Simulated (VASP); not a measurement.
# The band structure of Nb₃Sn, by element

Nb₃Sn (space group Pm3̄n, No. 223), with a = 5.314 Å. Calculated in VASP with the PBE functional (5 × 5 × 5 k-points). The size of the dots shows how much of each state lies on each element, as shares of the weight projected on atoms.

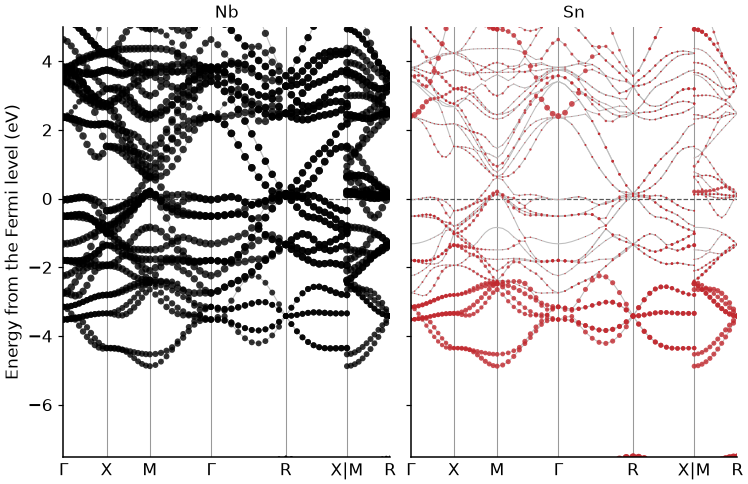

Within 0.3 eV of the Fermi level the states on these lines have 94 % of their weight on Nb and 6 % on Sn. The run leaves out spin–orbit coupling, which for Sn splits and shifts bands noticeably.

Measured cost: 3.1 min on 4 MPI ranks of AMD EPYC 7R43 (Zen 3), shared host (VASP, SCF and bands, PBE, Nb3Sn, 8 atoms, k-mesh 5×5×5, cutoff 400 eV).
